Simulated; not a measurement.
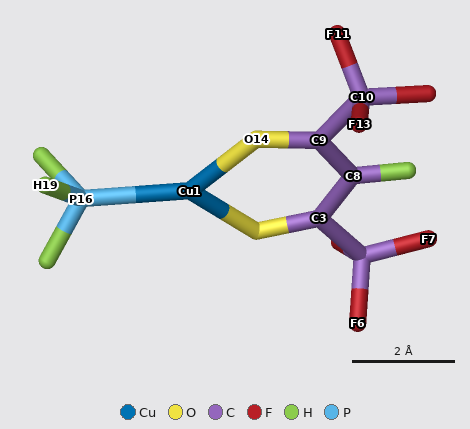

The structure as given in the input (stick view, seen at a tilt; atoms are numbered from 1 in the order of the input). Sticks mark near contacts. Bond lengths as drawn: Cu–O 1.97 Å, Cu–P 2.15 Å, C–C 1.41 to 1.55 Å, C–F 1.35 Å, C–H 1.10 Å, C–O 1.27 Å and H–P 1.43 Å.

# Molecular dynamics of C$_{5}$H$_{4}$CuF$_{6}$O$_{2}$P (part 1 of 2)

C$_{5}$H$_{4}$CuF$_{6}$O$_{2}$P (Cu(hfac)(PH3)), computed with RKS revPBE/def2-SVP.

The geometry comes from this level: PBE-D4/def2-SVP. Figures and captions count atoms from 1; the log counts them from 0 in places.

The program's output
```
Functional definition: revPBE
  name "revPBE"
  cite "Zhang & Yang, Phys. Rev. Lett. 80, 890 (1998) doi:10.1103/PhysRevLett.80.890"
  cite "Perdew, Burke & Ernzerhof, Phys. Rev. Lett. 77, 3865 (1996) doi:10.1103/PhysRevLett.77.3865"
  parameter kappa = 1.245
  parameter beta = 0.06672455060314922
  exchange = pbe_x(kappa = kappa, mu = beta*pi^2/3)
  correlation = pbe_c(beta = beta)
these checks for a lower state are left out or cut short: starts
2787 factors; their error is unknown
mean field evaluation 1: about -79523.3408 eV, gradient 8.2e1 eV
mean field evaluation 2: about -78952.6920 eV, gradient 5.7e2 eV
mean field evaluation 4: about -79525.8302 eV, gradient 8.7e1 eV
mean field evaluation 8: about -79535.4254 eV, gradient 6.1e-1 eV
mean field evaluation 16: about -79535.2466 eV, gradient 1.0e-2 eV
mean field -79535.24664691 eV, -2922.8664033475 hartree, gradient 2.7e-5 eV, S^2 0.000000; 0 other end points of the search recorded, 0 dependent functions left out
the calculation of the forces begins
reference -79535.24672032 eV, -2922.8664060453 hartree; 74, 74 occupied and 177, 177 virtual orbitals, 2787 factors
md step     0: t =     0.00 fs  T =  1500.0 K  F+E_penalty+E_count = -79535.24664691 eV  E_kin = 3.296130 eV  conserved = -79531.95051694 eV  (35 SCF iters)
these checks for a lower state are left out or cut short: starts, cluster_reference, orbital_swaps, neighbouring_geometries, increment
2787 factors; their error is unknown
mean field -79534.89233090 eV, -2922.8533824744 hartree, gradient 2.4e-5 eV, S^2 0.000000; 0 other end points of the search recorded, 0 dependent functions left out
[... from here on the field's lines of each further geometry are left out, up to the last ...]
md step     1: t =     2.00 fs  T =  1363.8 K  F+E_penalty+E_count = -79534.89233090 eV  E_kin = 2.996899 eV  conserved = -79531.89543196 eV  (35 SCF iters)
md step     2: t =     4.00 fs  T =  1150.6 K  F+E_penalty+E_count = -79534.42354875 eV  E_kin = 2.528420 eV  conserved = -79531.89512837 eV  (36 SCF iters)
md step     3: t =     6.00 fs  T =   963.2 K  F+E_penalty+E_count = -79534.00570246 eV  E_kin = 2.116447 eV  conserved = -79531.88925595 eV  (36 SCF iters)
md step     4: t =     8.00 fs  T =   830.1 K  F+E_penalty+E_count = -79533.70563420 eV  E_kin = 1.824169 eV  conserved = -79531.88146511 eV  (36 SCF iters)
md step     5: t =    10.00 fs  T =   779.9 K  F+E_penalty+E_count = -79533.60569920 eV  E_kin = 1.713745 eV  conserved = -79531.89195468 eV  (36 SCF iters)
md step     6: t =    12.00 fs  T =   790.3 K  F+E_penalty+E_count = -79533.62055869 eV  E_kin = 1.736583 eV  conserved = -79531.88397578 eV  (37 SCF iters)
md step     7: t =    14.00 fs  T =   818.0 K  F+E_penalty+E_count = -79533.71708622 eV  E_kin = 1.797410 eV  conserved = -79531.91967604 eV  (37 SCF iters)
md step     8: t =    16.00 fs  T =   751.2 K  F+E_penalty+E_count = -79533.52919464 eV  E_kin = 1.650699 eV  conserved = -79531.87849605 eV  (37 SCF iters)
md step     9: t =    18.00 fs  T =   764.3 K  F+E_penalty+E_count = -79533.56790899 eV  E_kin = 1.679381 eV  conserved = -79531.88852798 eV  (37 SCF iters)
md step    10: t =    20.00 fs  T =   816.3 K  F+E_penalty+E_count = -79533.71068114 eV  E_kin = 1.793818 eV  conserved = -79531.91686289 eV  (36 SCF iters)
md step    11: t =    22.00 fs  T =   780.7 K  F+E_penalty+E_count = -79533.59890230 eV  E_kin = 1.715462 eV  conserved = -79531.88344060 eV  (36 SCF iters)
md step    12: t =    24.00 fs  T =   764.7 K  F+E_penalty+E_count = -79533.56676207 eV  E_kin = 1.680456 eV  conserved = -79531.88630625 eV  (36 SCF iters)
md step    13: t =    26.00 fs  T =   810.9 K  F+E_penalty+E_count = -79533.66389703 eV  E_kin = 1.781811 eV  conserved = -79531.88208561 eV  (36 SCF iters)
md step    14: t =    28.00 fs  T =   905.0 K  F+E_penalty+E_count = -79533.90384672 eV  E_kin = 1.988767 eV  conserved = -79531.91507999 eV  (37 SCF iters)
the calculation of the forces begins
reference -79533.87301230 eV, -2922.8159232068 hartree; 74, 74 occupied and 177, 177 virtual orbitals, 2787 factors
these checks for a lower state are left out or cut short: starts
2787 factors; their error is unknown
mean field -79533.87293851 eV, -2922.8159204950 hartree, gradient 2.5e-5 eV, S^2 0.000000; 0 other end points of the search recorded, 0 dependent functions left out
the calculation of the forces begins
reference -79533.87301230 eV, -2922.8159232068 hartree; 74, 74 occupied and 177, 177 virtual orbitals, 2787 factors
md step    15: t =    30.00 fs  T =   899.1 K  F+E_penalty+E_count = -79533.87293851 eV  E_kin = 1.975620 eV  conserved = -79531.89731888 eV  (16 SCF iters)
```

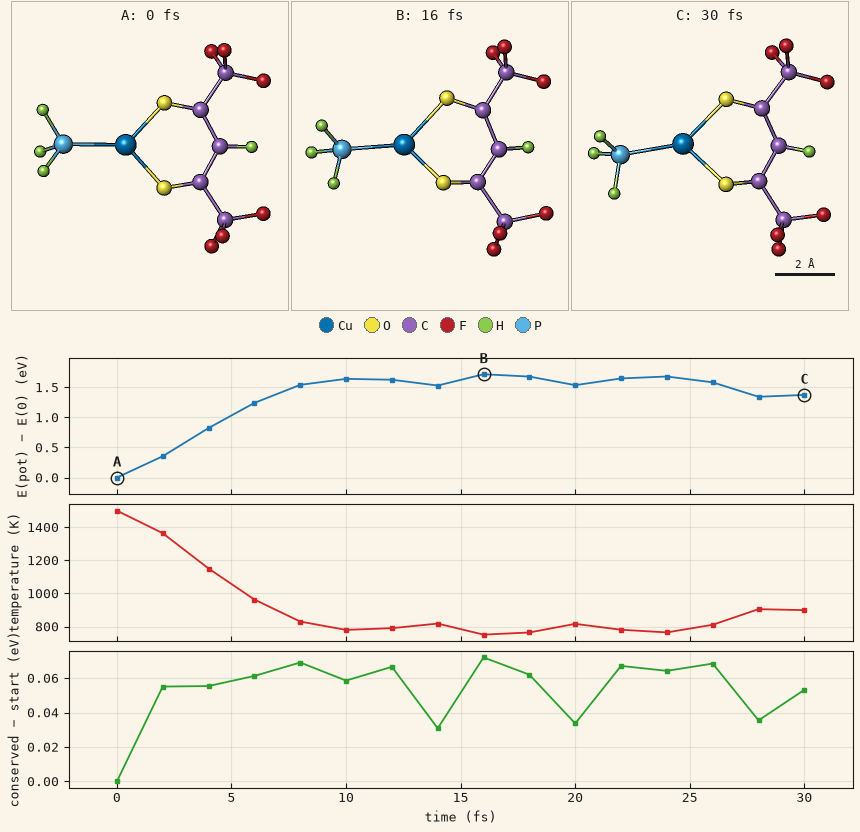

Frames of the molecular dynamics (ball-and-stick, seen on its broad side) above the curves, on which the letters mark them. The trajectory kept here has 16 frames over 30 fs. The temperature starts at 1500 K, ranges from 751 to 1500 K and averages 812 K over the second half. The potential energy ends 1.374 eV above its first value. The conserved quantity stays within 0.072 eV. After an unweighted best fit of the last frame on the first, the root-mean-square displacement is 0.35 Å, and H17 has moved furthest (0.76 Å).

```
Total energy: -79533.87301230 eV, -2922.8159232068 hartree
Atom 0 at    -0.990610    -1.541809     0.341750 Å, force     0.025426     0.643049     0.085937 eV/Å
Atom 1 at     1.013224    -1.048089     0.405036 Å, force     0.229628     1.570422    -1.990598 eV/Å
Atom 2 at     1.386742     0.018233    -0.257480 Å, force    -1.416706    -0.503858     0.459895 eV/Å
Atom 3 at     2.919301     0.042565    -0.594944 Å, force     2.005261     0.620933     0.372446 eV/Å
Atom 4 at     3.473472    -0.551775    -1.724312 Å, force    -1.498054    -0.243175     0.878955 eV/Å
Atom 5 at     3.474265    -0.498779     0.504010 Å, force     0.566533    -0.955142     0.124267 eV/Å
Atom 6 at     3.490083     1.296479    -0.634029 Å, force    -0.971774     0.389169    -0.242860 eV/Å
Atom 7 at     0.643910     1.259388    -0.500207 Å, force     0.534434    -2.866837     1.876603 eV/Å
Atom 8 at    -0.653079     1.416834     0.085270 Å, force    -0.305809     0.318805    -1.291782 eV/Å
Atom 9 at    -1.247466     2.868770     0.042061 Å, force    -1.176127    -0.262872     0.270865 eV/Å
Atom 10 at    -2.316153     2.816611    -0.856869 Å, force     1.221567     0.593457     0.608164 eV/Å
Atom 11 at    -0.333405     3.826755    -0.369708 Å, force    -1.346925    -0.786834     0.750325 eV/Å
Atom 12 at    -1.826789     3.179807     1.278235 Å, force     1.106510     0.208141    -1.386441 eV/Å
Atom 13 at    -1.517269     0.528257     0.374309 Å, force     0.737361    -0.215397     0.120270 eV/Å
Atom 14 at     1.374742     2.037028    -0.513371 Å, force     0.160238     1.462531    -0.744803 eV/Å
Atom 15 at    -1.804412    -3.560661     0.404433 Å, force     1.223512     1.471257    -1.968410 eV/Å
Atom 16 at    -0.736635    -4.463386     0.523273 Å, force     0.322709    -0.653111     0.052972 eV/Å
Atom 17 at    -2.543812    -4.215857    -0.635432 Å, force    -0.028428     0.026704     0.137637 eV/Å
Atom 18 at    -2.502704    -3.895701     1.492396 Å, force    -1.389358    -0.817240     1.886559 eV/Å
Dipole moment:    -0.660283    -1.342098     0.108440 e Å
Checks for a lower state left out: starts
```

Trajectory as extended XYZ (Å, eV, eV/Å), 16 frames, from step=0 to step=15
```
19
Properties=species:S:1:pos:R:3:forces:R:3 step=0 time_fs=0.0 energy=-79535.24665 temperature=1500.0
Cu   -0.8899   -1.5026    0.2637   -0.0790  -0.1311   0.0243
O     1.0193   -1.1349   -0.0760    0.0768  -0.1894   0.0091
C     1.4572    0.0439   -0.2463    0.0255   0.0389  -0.0214
C     2.9827    0.1009   -0.4876   -0.0328   0.0077   0.0037
F     3.3190   -0.6821   -1.5331    0.0894  -0.1620  -0.2348
F     3.6382   -0.3542    0.6022    0.1585  -0.0946   0.2328
F     3.4283    1.3513   -0.7457    0.1406   0.2499  -0.0601
C     0.7388    1.2577   -0.2294    0.0889   0.1405  -0.0175
C    -0.6485    1.3334    0.0143    0.0128   0.0372  -0.0298
C    -1.3076    2.7310    0.0506    0.0240  -0.0277  -0.0031
F    -2.3658    2.7711   -0.7840   -0.2259   0.0321  -0.1858
F    -0.4590    3.7218   -0.3061    0.1379   0.2395  -0.0689
F    -1.7506    2.9966    1.2993   -0.1028   0.0763   0.2688
O    -1.4645    0.3860    0.2306   -0.1942  -0.0158   0.0463
H     1.2879    2.1891   -0.4040   -0.0097  -0.0152   0.0061
P    -1.9728   -3.3343    0.5372   -0.0856  -0.1462   0.0205
H    -1.3834   -4.4514    1.2164    0.0051  -0.0202   0.0122
H    -2.3985   -4.0508   -0.6280   -0.0090  -0.0139  -0.0145
H    -3.2307   -3.3725    1.2259   -0.0206  -0.0061   0.0121
19
Properties=species:S:1:pos:R:3:forces:R:3 step=1 time_fs=2.0 energy=-79534.89233 temperature=1363.8
Cu   -0.8934   -1.5073    0.2692   -0.3299   0.0736   0.0055
O     0.9869   -1.1271   -0.0300    0.9293  -0.5050  -0.2022
C     1.4736    0.0162   -0.2655   -1.4807   1.5731   0.3773
C     2.9918    0.1228   -0.5192   -0.1564  -1.6556   0.7961
F     3.3276   -0.6879   -1.5610    0.2355   0.3802   0.0464
F     3.6205   -0.3605    0.6079    0.0699   0.1489  -0.4261
F     3.4360    1.3594   -0.7267    0.2603   0.4810  -0.3968
C     0.7389    1.2565   -0.2244    0.0474  -2.0900  -0.1689
C    -0.6576    1.3405    0.0189    1.5592   0.9731  -0.2772
C    -1.2866    2.7374    0.0483   -0.9661  -0.2497   0.4266
F    -2.3480    2.7783   -0.7750   -0.5792  -0.0653  -0.5956
F    -0.4670    3.7098   -0.3135    0.9580   0.9722  -0.1899
F    -1.7663    3.0081    1.2945    0.2140   0.0447   0.2578
O    -1.4682    0.4227    0.2345   -1.0970  -1.4797   0.3875
H     1.3099    2.0826   -0.5497    0.4738   1.5945  -0.1321
P    -1.9631   -3.3441    0.5265    1.2554   0.1272  -1.4633
H    -1.3592   -4.4458    1.1358    0.5329  -0.5642   0.5395
H    -2.3900   -4.1468   -0.5923   -0.0838   0.3107  -0.0229
H    -3.1052   -3.4177    1.2425   -1.8426  -0.0696   1.0383
19
Properties=species:S:1:pos:R:3:forces:R:3 step=2 time_fs=4.0 energy=-79534.42355 temperature=1150.6
Cu   -0.8970   -1.5118    0.2747   -0.5645   0.2337  -0.0177
O     0.9568   -1.1205    0.0154    1.7773  -0.5241  -0.4563
C     1.4852   -0.0064   -0.2834   -2.5865   2.3111   0.8229
C     3.0005    0.1394   -0.5482   -0.3466  -2.9022   1.4324
F     3.3366   -0.6929   -1.5889    0.3492   0.8446   0.3084
F     3.6031   -0.3665    0.6128    0.0545   0.3106  -0.9380
F     3.4442    1.3685   -0.7085    0.3614   0.5725  -0.6748
C     0.7392    1.2485   -0.2199    1.5763  -1.1574  -1.3016
C    -0.6617    1.3507    0.0225    2.4958   1.4017  -0.4316
C    -1.2686    2.7430    0.0475   -1.8424  -0.4369   0.7960
F    -2.3314    2.7854   -0.7671   -0.9163  -0.1853  -0.9627
F    -0.4731    3.6996   -0.3212    1.7372   1.7326  -0.3118
F    -1.7815    3.0197    1.2902    0.5086   0.0089   0.2595
O    -1.4746    0.4557    0.2394   -1.7197  -2.4947   0.6465
H     1.3501    2.0371   -0.7004   -0.7211   0.5065   0.6840
P    -1.9519   -3.3537    0.5141    1.0290  -0.2054  -1.4857
H    -1.3147   -4.4618    1.0759    0.6834  -0.4916   0.6488
H    -2.3847   -4.2309   -0.5576   -0.1654   0.5761  -0.0305
H    -3.0502   -3.4655    1.2989   -1.7102  -0.1004   1.0124
19
Properties=species:S:1:pos:R:3:forces:R:3 step=3 time_fs=6.0 energy=-79534.00570 temperature=963.2
Cu   -0.9009   -1.5163    0.2801   -0.7770   0.3692  -0.0386
O     0.9309   -1.1151    0.0597    2.5044  -0.2782  -0.7490
C     1.4885   -0.0216   -0.2987   -3.1065   2.3592   1.2250
C     3.0080    0.1467   -0.5726   -0.5330  -3.4193   1.8610
F     3.3463   -0.6962   -1.6160    0.4112   1.1912   0.5654
F     3.5857   -0.3718    0.6157    0.0862   0.3669  -1.3048
F     3.4531    1.3788   -0.6917    0.3359   0.3453  -0.8620
C     0.7445    1.2369   -0.2196    2.3340  -0.1855  -2.4013
C    -0.6578    1.3654    0.0247    2.4766   0.8451  -0.3346
C    -1.2565    2.7472    0.0492   -2.3547  -0.4189   0.9934
F    -2.3166    2.7922   -0.7611   -1.2159  -0.3172  -1.2555
F    -0.4756    3.6930   -0.3295    2.2879   2.2961  -0.3595
F    -1.7957    3.0314    1.2865    0.7536  -0.0282   0.2745
O    -1.4850    0.4828    0.2458   -1.5777  -2.6010   0.6774
H     1.3627    2.0111   -0.8250   -1.4457  -0.2657   1.5240
P    -1.9394   -3.3636    0.4997   -0.2621  -1.2127   0.1005
H    -1.2440   -4.4966    1.0408    0.3330   0.2105   0.3816
H    -2.3857   -4.2930   -0.5240   -0.2339   0.6873  -0.0939
H    -3.0608   -3.5172    1.3940   -0.0163   0.0559  -0.2038
19
Properties=species:S:1:pos:R:3:forces:R:3 step=4 time_fs=8.0 energy=-79533.70563 temperature=830.1
Cu   -0.9053   -1.5205    0.2856   -0.9531   0.4791  -0.0574
O     0.9111   -1.1104    0.1022    2.9923   0.0765  -1.0239
C     1.4819   -0.0292   -0.3101   -2.9566   1.8651   1.5063
C     3.0139    0.1429   -0.5910   -0.6764  -3.1732   2.0833
F     3.3569   -0.6971   -1.6421    0.4169   1.4057   0.8288
F     3.5685   -0.3764    0.6160    0.1463   0.3215  -1.5479
F     3.4628    1.3897   -0.6767    0.1406  -0.2117  -0.9761
C     0.7573    1.2246   -0.2271    1.5438   0.0944  -2.5464
C    -0.6459    1.3828    0.0259    1.6578  -0.4922   0.0054
C    -1.2521    2.7501    0.0540   -2.3298  -0.1081   0.9401
F    -2.3043    2.7982   -0.7578   -1.4569  -0.4356  -1.4542
F    -0.4735    3.6911   -0.3386    2.4489   2.4720  -0.2679
F    -1.8084    3.0429    1.2833    0.9287  -0.0572   0.2978
O    -1.4993    0.5036    0.2539   -0.6901  -1.9269   0.4891
H     1.3199    1.9749   -0.8912   -1.0315  -0.0159   1.5111
P    -1.9272   -3.3750    0.4855   -0.7916  -1.9384   1.3925
H    -1.1605   -4.5234    1.0203   -0.1113   0.8157   0.0900
H    -2.3956   -4.3288   -0.4940   -0.2815   0.6195  -0.2222
H    -3.0719   -3.5667    1.4814    1.0035   0.2098  -1.0486
19
Properties=species:S:1:pos:R:3:forces:R:3 step=5 time_fs=10.0 energy=-79533.60570 temperature=779.9
Cu   -0.9103   -1.5244    0.2910   -1.0705   0.5583  -0.0798
O     0.8985   -1.1056    0.1423    3.1549   0.3981  -1.2220
C     1.4657   -0.0308   -0.3166   -2.1402   0.9938   1.5954
C     3.0175    0.1290   -0.6027   -0.7985  -2.3784   2.1093
F     3.3683   -0.6952   -1.6665    0.3722   1.4907   1.0987
F     3.5516   -0.3804    0.6131    0.2353   0.1831  -1.6693
F     3.4727    1.4002   -0.6636   -0.1473  -0.9339  -1.0397
C     0.7751    1.2126   -0.2427   -0.5061  -0.3070  -1.4638
C    -0.6287    1.3987    0.0271    0.4729  -1.8841   0.4389
C    -1.2551    2.7526    0.0619   -1.7626   0.3696   0.6317
F    -2.2950    2.8034   -0.7574   -1.6122  -0.5162  -1.5447
F    -0.4665    3.6942   -0.3482    2.1992   2.2449  -0.0332
F    -1.8192    3.0544    1.2808    1.0204  -0.0665   0.3284
O    -1.5153    0.5197    0.2631    0.4607  -1.0468   0.2190
H     1.2377    1.9380   -0.8995    0.2874   1.2106   0.3971
P    -1.9160   -3.3889    0.4730   -0.7205  -2.0084   1.9813
H    -1.0813   -4.5190    1.0033   -0.3819   0.9825  -0.0828
H    -2.4164   -4.3408   -0.4725   -0.3033   0.4247  -0.3751
H    -3.0447   -3.6082    1.5286    1.2401   0.2850  -1.2894
```

Time and hardware: the run behind this (19 atoms in its input) took 47 s of wall time on one NVIDIA H100 GPU, with 2 threads of AMD EPYC 7R13. The command was `dft run in.yaml --threads 2 --pin off --events-out ev --progress --plain --max-ram 32768MiB --backend cuda --devices 0, --max-vram 18GiB`. The host and GPU were shared with other jobs. The program was a development build.
